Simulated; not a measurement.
# C₃H₄F₄: a short trajectory

Aim: follow C₃H₄F₄ for 30 steps with a Nosé-Hoover thermostat (500 K) and see how far bonds stretch and how energy moves between motion and potential.

The runs use an electronic-structure code, Gaussian basis; BLYP/6-31G*.

## 1. Structure used throughout

An earlier PBE0-D4 in a triple-zeta def2 set relaxation fixed the geometry.

SMILES `FCC(F)(F)CF`, 11 atoms, charge 0, spin multiplicity 1.

Atoms are counted from 1 here; the program's logs count them from 0.

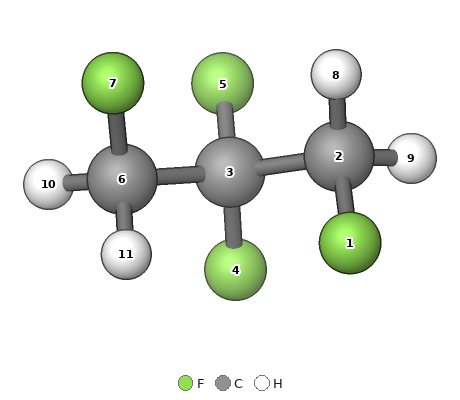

The structure; fluorine green, carbon grey, hydrogen white; atoms are numbered from 1 in the order of the file.

Coordinates:

```xyz
11
charge 0, multiplicity 1
F     1.8316   -0.7986    0.0951
C     1.0639   -0.0372   -0.7499
C    -0.3953   -0.1841   -0.3772
F    -0.7990   -1.4651   -0.5754
F    -1.1027    0.6017   -1.2289
C    -0.7333    0.1689    1.0549
F    -0.3276    1.4531    1.3183
H     1.3569    1.0105   -0.6579
H     1.2023   -0.3840   -1.7768
H    -1.8150    0.0955    1.1904
H    -0.2166   -0.5178    1.7282
```

## 2. Dynamics

The input, in.yaml:

```yaml
crystal:
  periodic: [false, false, false]
  atoms:
    - {symbol: F, position_ang: [1.831641, -0.798581, 0.095111]}
    - {symbol: C, position_ang: [1.063919, -0.037245, -0.749926]}
    - {symbol: C, position_ang: [-0.395263, -0.184060, -0.377196]}
    - {symbol: F, position_ang: [-0.799014, -1.465103, -0.575404]}
    - {symbol: F, position_ang: [-1.102740, 0.601673, -1.228947]}
    - {symbol: C, position_ang: [-0.733300, 0.168936, 1.054874]}
    - {symbol: F, position_ang: [-0.327584, 1.453119, 1.318274]}
    - {symbol: H, position_ang: [1.356909, 1.010465, -0.657909]}
    - {symbol: H, position_ang: [1.202332, -0.383961, -1.776776]}
    - {symbol: H, position_ang: [-1.814975, 0.095478, 1.190393]}
    - {symbol: H, position_ang: [-0.216625, -0.517818, 1.728204]}
basis:
  gaussian: {orbitals: "6-31G*"}
hamiltonian: {xc: {name: BLYP}}
md: {timestep: 0.5 fs, n_steps: 30, ensemble: nvt_nose_hoover, temperature: 500, initial_velocities: maxwell_boltzmann, seed: 58}
```

Command:

```bash
$ dft run in.yaml --threads 4 --pin off --events-out ev --progress --plain --max-ram 11315MiB
```

Standard output:

```text
Functional definition: BLYP
  name "BLYP"
  cite "Becke, Phys. Rev. A 38, 3098 (1988) doi:10.1103/PhysRevA.38.3098"
  cite "Lee, Yang & Parr, Phys. Rev. B 37, 785 (1988) doi:10.1103/PhysRevB.37.785"
  parameter beta = 0.0042
  parameter a = 0.04918
  parameter b = 0.132
  parameter c = 0.2533
  parameter d = 0.349
  exchange = b88_x(beta = beta)
  correlation = lyp_c(a = a, b = b, c = c, d = d)
1181 factors; their error is unknown
mean field evaluation 1: about -14036.0743 eV, gradient 4.8e1 eV
mean field evaluation 2: about -14034.2840 eV, gradient 5.8e1 eV
mean field evaluation 4: about -14040.2624 eV, gradient 3.6e0 eV
mean field evaluation 8: about -14040.2854 eV, gradient 4.7e-2 eV
mean field evaluation 16: about -14040.1828 eV, gradient 7.1e-5 eV
mean field -14040.18281254 eV, -515.9672015831 hartree, gradient 4.7e-5 eV, S^2 0.000000; 0 other end points of the search recorded, 0 dependent functions left out
the calculation of the forces begins
reference -14040.18301918 eV, -515.9672091769 hartree; 29, 29 occupied and 84, 84 virtual orbitals, 1181 factors
md step     0: t =     0.00 fs  T =   500.0 K  F+E_penalty+E_count = -14040.18281254 eV  E_kin = 0.581670 eV  conserved = -14039.60114254 eV  (28 SCF iters)
these checks for a lower state are left out or cut short: starts, cluster_reference, orbital_swaps, neighbouring_geometries, increment
1181 factors; their error is unknown
mean field -14040.16477936 eV, -515.9665388761 hartree, gradient 1.0e-5 eV, S^2 0.000000; 0 other end points of the search recorded, 0 dependent functions left out
the calculation of the forces begins
reference -14040.16498558 eV, -515.9665464544 hartree; 29, 29 occupied and 84, 84 virtual orbitals, 1181 factors
md step     1: t =     0.50 fs  T =   484.7 K  F+E_penalty+E_count = -14040.16477936 eV  E_kin = 0.563839 eV  conserved = -14039.60094093 eV  (31 SCF iters)
these checks for a lower state are left out or cut short: starts, cluster_reference, orbital_swaps, neighbouring_geometries, increment
1181 factors; their error is unknown
mean field evaluation 32: about -14040.1307 eV, gradient 1.0e-5 eV
mean field -14040.13072858 eV, -515.9652875328 hartree, gradient 1.0e-5 eV, S^2 0.000000; 0 other end points of the search recorded, 0 dependent functions left out
the calculation of the forces begins
reference -14040.13093465 eV, -515.9652951057 hartree; 29, 29 occupied and 84, 84 virtual orbitals, 1181 factors
md step     2: t =     1.00 fs  T =   455.8 K  F+E_penalty+E_count = -14040.13072858 eV  E_kin = 0.530267 eV  conserved = -14039.60046262 eV  (31 SCF iters)
[... from here on, the SCF cycles and remarks between the steps are left out ...]
md step     3: t =     1.50 fs  T =   419.8 K  F+E_penalty+E_count = -14040.08828177 eV  E_kin = 0.488410 eV  conserved = -14039.59987578 eV  (32 SCF iters)
md step     4: t =     2.00 fs  T =   384.4 K  F+E_penalty+E_count = -14040.04656304 eV  E_kin = 0.447135 eV  conserved = -14039.59943904 eV  (31 SCF iters)
md step     5: t =     2.50 fs  T =   355.0 K  F+E_penalty+E_count = -14040.01234012 eV  E_kin = 0.413024 eV  conserved = -14039.59933850 eV  (31 SCF iters)
md step     6: t =     3.00 fs  T =   333.3 K  F+E_penalty+E_count = -14039.98728265 eV  E_kin = 0.387768 eV  conserved = -14039.59955319 eV  (31 SCF iters)
md step     7: t =     3.50 fs  T =   316.7 K  F+E_penalty+E_count = -14039.96823258 eV  E_kin = 0.368410 eV  conserved = -14039.59988233 eV  (32 SCF iters)
md step     8: t =     4.00 fs  T =   300.9 K  F+E_penalty+E_count = -14039.95011324 eV  E_kin = 0.350093 eV  conserved = -14039.60010720 eV  (31 SCF iters)
md step     9: t =     4.50 fs  T =   283.0 K  F+E_penalty+E_count = -14039.92923414 eV  E_kin = 0.329234 eV  conserved = -14039.60011945 eV  (32 SCF iters)
md step    10: t =     5.00 fs  T =   262.4 K  F+E_penalty+E_count = -14039.90504695 eV  E_kin = 0.305263 eV  conserved = -14039.59994020 eV  (32 SCF iters)
md step    11: t =     5.50 fs  T =   241.1 K  F+E_penalty+E_count = -14039.87997448 eV  E_kin = 0.280511 eV  conserved = -14039.59966022 eV  (31 SCF iters)
md step    12: t =     6.00 fs  T =   222.6 K  F+E_penalty+E_count = -14039.85812054 eV  E_kin = 0.258988 eV  conserved = -14039.59937483 eV  (32 SCF iters)
md step    13: t =     6.50 fs  T =   210.6 K  F+E_penalty+E_count = -14039.84382060 eV  E_kin = 0.244961 eV  conserved = -14039.59915032 eV  (32 SCF iters)
md step    14: t =     7.00 fs  T =   207.9 K  F+E_penalty+E_count = -14039.84056852 eV  E_kin = 0.241893 eV  conserved = -14039.59902123 eV  (32 SCF iters)
md step    15: t =     7.50 fs  T =   216.5 K  F+E_penalty+E_count = -14039.85040962 eV  E_kin = 0.251816 eV  conserved = -14039.59900166 eV  (31 SCF iters)
md step    16: t =     8.00 fs  T =   236.4 K  F+E_penalty+E_count = -14039.87366101 eV  E_kin = 0.275045 eV  conserved = -14039.59909744 eV  (31 SCF iters)
md step    17: t =     8.50 fs  T =   266.5 K  F+E_penalty+E_count = -14039.90879141 eV  E_kin = 0.310052 eV  conserved = -14039.59931072 eV  (49 SCF iters)
md step    18: t =     9.00 fs  T =   303.8 K  F+E_penalty+E_count = -14039.95239125 eV  E_kin = 0.353437 eV  conserved = -14039.59963587 eV  (31 SCF iters)
md step    19: t =     9.50 fs  T =   343.9 K  F+E_penalty+E_count = -14039.99930237 eV  E_kin = 0.400070 eV  conserved = -14039.60004623 eV  (31 SCF iters)
md step    20: t =    10.00 fs  T =   381.3 K  F+E_penalty+E_count = -14040.04309254 eV  E_kin = 0.443579 eV  conserved = -14039.60048112 eV  (32 SCF iters)
md step    21: t =    10.50 fs  T =   410.3 K  F+E_penalty+E_count = -14040.07705781 eV  E_kin = 0.477357 eV  conserved = -14039.60084256 eV  (31 SCF iters)
md step    22: t =    11.00 fs  T =   426.4 K  F+E_penalty+E_count = -14040.09577011 eV  E_kin = 0.496088 eV  conserved = -14039.60101316 eV  (32 SCF iters)
md step    23: t =    11.50 fs  T =   427.6 K  F+E_penalty+E_count = -14040.09684553 eV  E_kin = 0.497465 eV  conserved = -14039.60090714 eV  (32 SCF iters)
md step    24: t =    12.00 fs  T =   415.5 K  F+E_penalty+E_count = -14040.08216709 eV  E_kin = 0.483356 eV  conserved = -14039.60053538 eV  (31 SCF iters)
md step    25: t =    12.50 fs  T =   395.0 K  F+E_penalty+E_count = -14040.05760319 eV  E_kin = 0.459479 eV  conserved = -14039.60004287 eV  (31 SCF iters)
md step    26: t =    13.00 fs  T =   372.4 K  F+E_penalty+E_count = -14040.03074844 eV  E_kin = 0.433198 eV  conserved = -14039.59965713 eV  (32 SCF iters)
md step    27: t =    13.50 fs  T =   352.6 K  F+E_penalty+E_count = -14040.00751065 eV  E_kin = 0.410251 eV  conserved = -14039.59955086 eV  (32 SCF iters)
md step    28: t =    14.00 fs  T =   337.2 K  F+E_penalty+E_count = -14039.98954653 eV  E_kin = 0.392295 eV  conserved = -14039.59972340 eV  (31 SCF iters)
md step    29: t =    14.50 fs  T =   324.0 K  F+E_penalty+E_count = -14039.97423150 eV  E_kin = 0.376867 eV  conserved = -14039.60001547 eV  (32 SCF iters)
these checks for a lower state are left out or cut short: starts, cluster_reference, orbital_swaps, neighbouring_geometries, increment
1181 factors; their error is unknown
mean field -14039.95698340 eV, -515.9589025154 hartree, gradient 1.2e-5 eV, S^2 0.000000; 0 other end points of the search recorded, 0 dependent functions left out
the calculation of the forces begins
reference -14039.95719272 eV, -515.9589102077 hartree; 29, 29 occupied and 84, 84 virtual orbitals, 1181 factors
1181 factors; their error is unknown
mean field evaluation 256: about -14040.0575 eV, gradient 2.5e-4 eV
mean field -14039.95698340 eV, -515.9589025154 hartree, gradient 1.2e-5 eV, S^2 0.000000; 1 other end points of the search recorded, 0 dependent functions left out
the calculation of the forces begins
reference -14039.95719272 eV, -515.9589102077 hartree; 29, 29 occupied and 84, 84 virtual orbitals, 1181 factors
md step    30: t =    15.00 fs  T =   309.1 K  F+E_penalty+E_count = -14039.95698340 eV  E_kin = 0.359578 eV  conserved = -14039.60023523 eV  (50 SCF iters)
Total energy: -14039.95719272 eV, -515.9589102077 hartree
Atom 0 at     1.833853    -0.834679     0.052807 Å, force     0.009549     0.185040    -0.203974 eV/Å
Atom 1 at     1.024328    -0.002419    -0.766011 Å, force     0.449529    -0.198220     1.319357 eV/Å
Atom 2 at    -0.435838    -0.203226    -0.311115 Å, force     1.344355     0.520268    -1.697143 eV/Å
Atom 3 at    -0.726194    -1.537825    -0.555891 Å, force    -0.746048     0.387955     0.025575 eV/Å
Atom 4 at    -1.064703     0.677981    -1.244218 Å, force    -0.674621    -0.866600     0.634562 eV/Å
Atom 5 at    -0.821569     0.167574     1.103768 Å, force     0.779185    -0.148133    -0.519608 eV/Å
Atom 6 at    -0.313216     1.478511     1.287859 Å, force    -0.632631    -0.693371     0.498239 eV/Å
Atom 7 at     1.345765     1.060518    -0.591599 Å, force    -0.249079    -0.688167    -0.485141 eV/Å
Atom 8 at     1.097107    -0.370213    -1.809306 Å, force     0.055545     0.435124     0.175231 eV/Å
Atom 9 at    -1.892678     0.056580     1.191489 Å, force    -0.919490     0.723535     0.125379 eV/Å
Atom 10 at    -0.417410    -0.578897     1.805611 Å, force     0.583707     0.342569     0.127523 eV/Å
Dipole moment:    -0.129268    -0.019584     0.074014 e Å
```

It took 35 s on 4 threads of Arm Neoverse V2, shared host.

## 3. The trajectory

One row in 2; energies are counted from the first frame:

```csv
time (fs),T (K),potential (meV),conserved (meV),C6–H10 (Å)
0.0,500,0.0,0.00,1.093
1.0,456,52.1,0.68,1.060
2.0,384,136.2,1.70,1.044
3.0,333,195.5,1.59,1.051
4.0,301,232.7,1.04,1.078
5.0,262,277.8,1.20,1.113
6.0,223,324.7,1.77,1.146
7.0,208,342.2,2.12,1.166
8.0,236,309.2,2.05,1.170
9.0,304,230.4,1.51,1.156
10.0,381,139.7,0.66,1.128
11.0,426,87.0,0.13,1.093
12.0,415,100.6,0.61,1.063
13.0,372,152.1,1.49,1.048
14.0,337,193.3,1.42,1.055
15.0,309,225.8,0.91,1.080
```

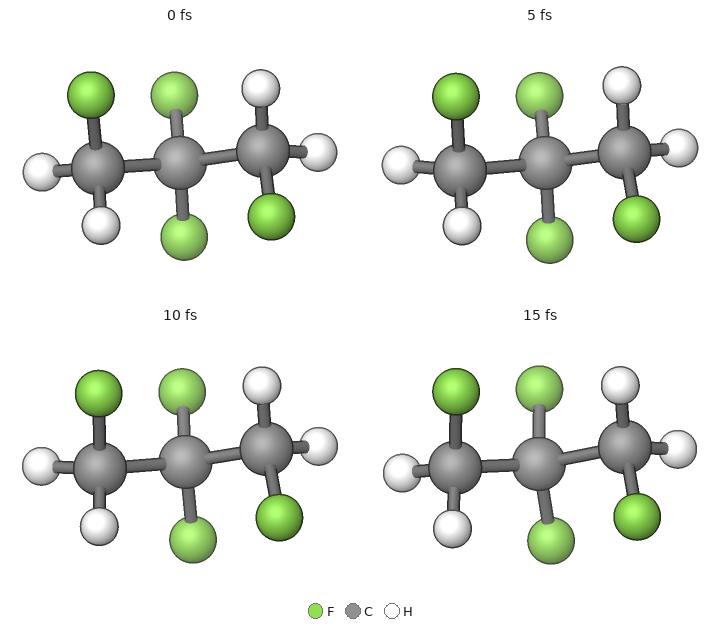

Four frames; sticks are those of the first frame.

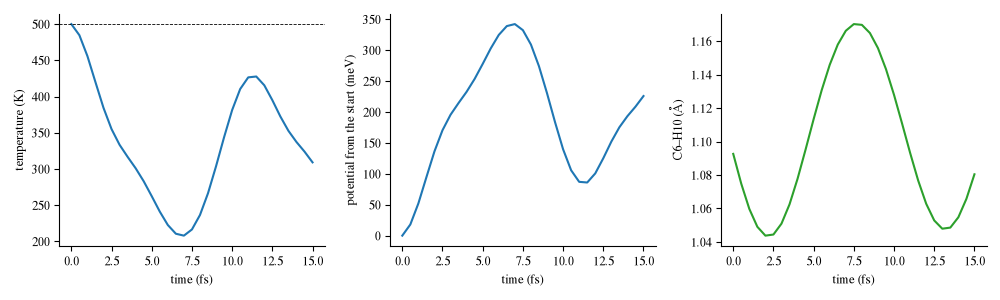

Temperature (the set value dashed), potential energy and the bond that swings most.

Positions (Å) and forces (eV/Å) at 15.0 fs:

```xyz
11

F     1.834   -0.835    0.053    0.010    0.185   -0.204
C     1.024   -0.002   -0.766    0.450   -0.198    1.319
C    -0.436   -0.203   -0.311    1.344    0.520   -1.697
F    -0.726   -1.538   -0.556   -0.746    0.388    0.026
F    -1.065    0.678   -1.244   -0.675   -0.867    0.635
C    -0.822    0.168    1.104    0.779   -0.148   -0.520
F    -0.313    1.479    1.288   -0.633   -0.693    0.498
H     1.346    1.061   -0.592   -0.249   -0.688   -0.485
H     1.097   -0.370   -1.809    0.056    0.435    0.175
H    -1.893    0.057    1.191   -0.919    0.724    0.125
H    -0.417   -0.579    1.806    0.584    0.343    0.128
```

## 4. What came out

```
                              quantity                          value
                                length             30 steps of 0.5 fs
     temperature, first and last frame                     500, 309 K
              temperature, second half  mean 345 K, from 216 to 428 K
                swing of the potential                        342 meV
largest change of the conserved energy                       2.14 meV
                       range of C6–H10               1.044 to 1.170 Å
```

In words: The temperature starts at 500 K and ranges from 208 to 500 K; in so small a system it swings widely. The conserved energy moves by 2.14 meV, 0.6 % of the potential's swing, so the step is short enough for this stretch. C6–H10 swings most, by 0.13 Å; no bond breaks. A run of 15 fs gives no averages.
